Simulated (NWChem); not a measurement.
**C4H8 (isobutene) at B3LYP/6-31G(d) (spherical functions)**

We compute energy and gradient of C4H8 (isobutene). 

The calculation is run with NWChem 7.3.0.

**Measured values to compare with.**

From NIST CCCBDB, for the gas: dipole moment 0.5 D.

The results are compared with them further down.

## (1) The structure to begin with

C4H8: 12 atoms, total charge 0, spin state singlet. SMILES: `C=C(C)C`. Geometry: relaxed at PBE0-D4/def2-TZVP.

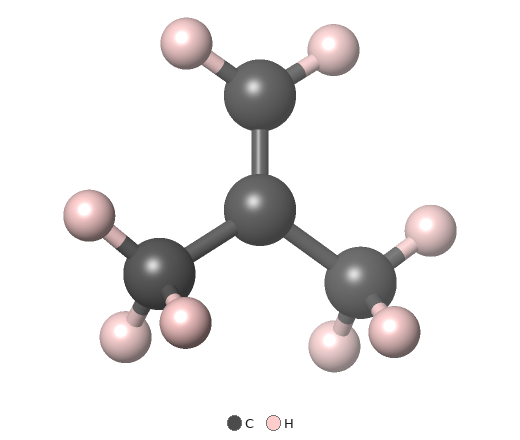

Viewed from a chosen angle; carbon dark grey, hydrogen pink.

## (2) Energy and gradient at B3LYP/6-31G(d) (spherical functions)

The input, a.xyz:

```xyz
12
C4H8 gradient
C     -0.574120     1.411480    -0.250890
C     -0.080110     0.196690    -0.034980
C      0.052960    -0.375770     1.340390
C      0.379100    -0.686080    -1.151630
H     -0.665480     1.815140    -1.253360
H     -0.904100     2.041770     0.567700
H     -0.516670    -1.306910     1.430310
H     -0.299190     0.318290     2.104310
H      1.096630    -0.627710     1.556930
H     -0.178340    -1.628870    -1.155760
H      0.254300    -0.208180    -2.123920
H      1.435040    -0.949860    -1.029100
```

The input, a.nw:

```
start a
title "C4H8 gradient"
memory 2200 mb
geometry units angstroms noautosym nocenter noautoz
   load format xyz a.xyz
end
basis spherical bse
   * library 6-31G*
end
dft
   xc b3lyp
   grid xfine
   convergence energy 1e-08
   iterations 100
   mulliken
   print medium
end
task dft gradient
```

Run with:

```sh
$ nwchem a.nw > a.out
```

The program printed:

```text
[...]
          Wavefunction type:  closed shell.
          No. of atoms     :    12
          No. of electrons :    32
[...]
          Charge           :     0
          Spin multiplicity:     1
[...]
          AO basis - number of functions:    72
[...]
              XC Information
              --------------
                         B3LYP Method XC Potential
                     Hartree-Fock (Exact) Exchange  0.200
                        Slater Exchange Functional  0.800 local
                    Becke 1988 Exchange Functional  0.720 non-local
              Lee-Yang-Parr Correlation Functional  0.810
                  VWN I RPA Correlation Functional  0.190 local
[...]
 d= 0,ls=0.0,diis     1   -157.1828013088 -2.77D+02  9.05D-03  3.22D-01     3.3
[...]
 d= 0,ls=0.0,diis     8   -157.2238207642 -1.47D-09  1.37D-06  1.52D-08    24.2
         Total DFT energy =     -157.223820764237
      One electron energy =     -447.661491168475
           Coulomb energy =      194.985231908875
    Exchange-Corr. energy =      -24.723604721848
 Nuclear repulsion energy =      120.176043217211
[...]
      Total Density - Mulliken Population Analysis
     ---------------------------------------------
    Atom       Charge   Shell Charges
 -----------   ------   -------------------------------------------------------
    1 C    6     6.39   2.00  0.68  2.07  0.58  1.04  0.03
    2 C    6     5.76   2.00  0.69  2.05  0.41  0.57  0.04
    3 C    6     6.50   2.00  0.67  2.14  0.63  1.03  0.04
    4 C    6     6.50   2.00  0.67  2.14  0.63  1.03  0.04
    5 H    1     0.87   0.53  0.34
    6 H    1     0.87   0.53  0.34
    7 H    1     0.85   0.53  0.32
    8 H    1     0.85   0.53  0.32
    9 H    1     0.85   0.53  0.32
   10 H    1     0.85   0.53  0.32
[...]
  wavefunction    = closed shell
                         DFT ENERGY GRADIENTS
    atom               coordinates                        gradient
                 x          y          z           x          y          z
   1 C      -1.084929   2.667310  -0.474113    0.002654  -0.006375   0.001140
   2 C      -0.151386   0.371690  -0.066103   -0.000544   0.001240  -0.000225
   3 C       0.100080  -0.710102   2.532970   -0.000349   0.001497  -0.003465
   4 C       0.716395  -1.296503  -2.176265   -0.001174   0.002277   0.002797
   5 H      -1.257575   3.430117  -2.368507    0.000567  -0.001637   0.001405
   6 H      -1.708501   3.858386   1.072797    0.000841  -0.001912  -0.000777
   7 H      -0.976365  -2.469702   2.702894    0.001204   0.002230  -0.001082
   8 H      -0.565387   0.601481   3.976569    0.000634  -0.001072  -0.002326
   9 H       2.072330  -1.186200   2.942171   -0.002267   0.000762  -0.001350
  10 H      -0.337014  -3.078118  -2.184070    0.000958   0.002455   0.000780
  11 H       0.480557  -0.393403  -4.013627   -0.000011  -0.000459   0.002595
[...]
```

Wall time 30 s (1 thread of Intel Xeon 6975P-C (Granite Rapids), shared host); peak memory 0.15 GiB.

## (3) Outcome

At B3LYP/6-31G* (spherical functions):

```
                quantity          value
            total energy  -157.22382 Eh
           dipole moment         0.52 D
             HOMO energy       -6.52 eV
             LUMO energy        0.90 eV
           HOMO–LUMO gap        7.43 eV
largest force on an atom     0.360 eV/Å
```

What this shows: Mulliken charges run from -0.50 on C3 to +0.24 on C2. The largest force is 0.36 eV/Å: the shape isn't a stationary point for this species at this level. The measured dipole moment is 0.50 D (NIST CCCBDB); the computed value is 0.02 D (3 %) too high.
